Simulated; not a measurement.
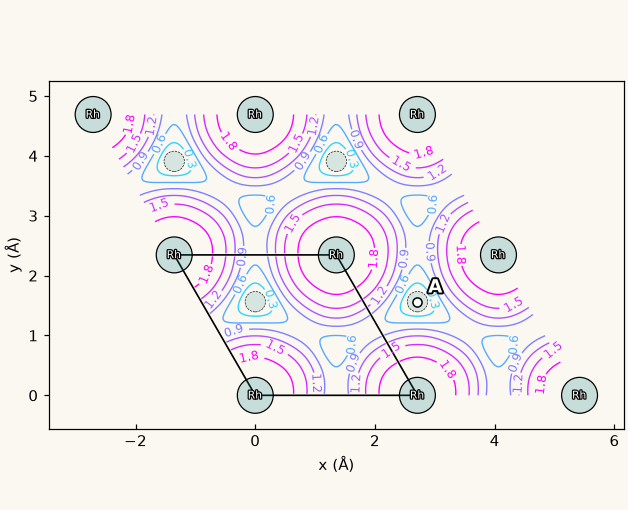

C on a Rh(111) slab cut from the Fm-3m phase, its upper half relaxed before the scan (12 atoms of substrate and one adsorbate in a 2 × 2 cell). 
- C is moved over the surface cell; relaxed at each place: the height of the adsorbate's atoms; substrate rigid; the origin of the map has the adsorbate above Rh9.
- Places are given modulo a cell vector. The map is drawn in real space over the plane of the surface.
- The scan uses a 6 × 6 grid; 10 points were computed and 26 follow by symmetry.
- Places are given in fractions of the 1 × 1 surface cell.
- Energies are in eV, from the lowest grid point.
- Computed with DFT PBE, scalar-relativistic, plane waves, PAW. Settings: cutoff 420 eV, k-mesh 6×6×1, gaussian smearing 0.1 eV, no spin polarisation.

Drawn: contour lines labelled in eV (none above 1.8), labelled circles for the atoms of the top layer and small ones for the second layer, the outline of one cell of the 2 × 2 shown, the point A. Between grid points the surface is interpolated.

**Find the lowest pass out of the well at A.**

The easiest path leads from the well at a threefold hollow over a second-layer Rh atom, (2/6, 4/6) of the cell vectors to the well at a threefold hollow over a third-layer Rh atom, (4/6, 2/6) of the cell vectors, about 0.43 eV higher. Its highest point lies about 0.7 eV above the bottom of the first well on the interpolated surface, at about (0.92, 0.46) of the cell vectors. Seen from the upper well the barrier is about 0.28 eV. This is the barrier on the constrained surface; relaxing the other coordinates would change it.

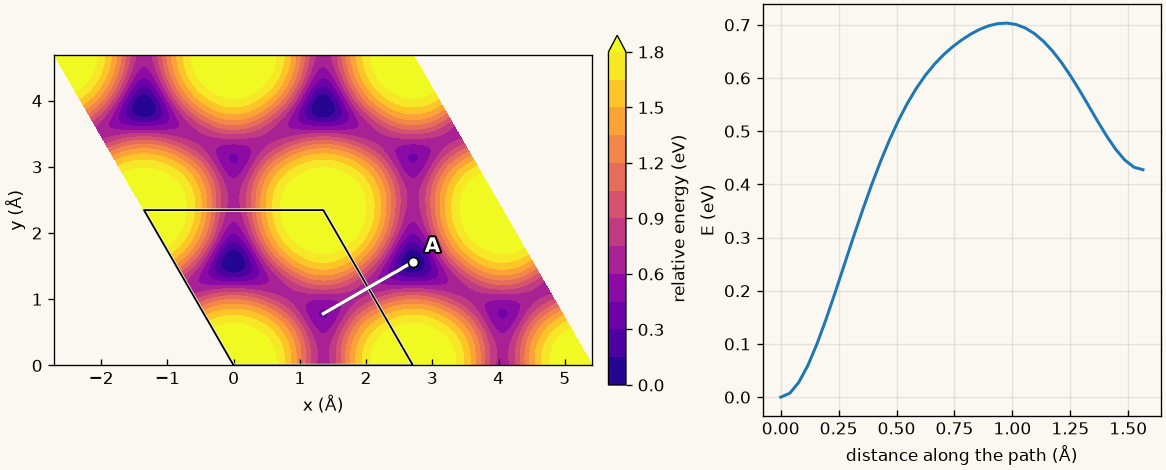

Drawn: filled contours, a line along the lowest path, the outline of one cell of the 2 × 2 shown, one colour for all values above the top of the scale, the energy along the path at the right. Between grid points the surface is interpolated.

PAW datasets: the set soft_1.

The run behind this (13 atoms in its input) took 28 min of wall time on 4 threads of Arm Neoverse N1. Command: `dft run input.yaml --threads 4 --pin off --max-ram 12288MiB --backend cpu --events-out ev --progress --plain --runs-dir out`. The host was shared, and the program was a development build.
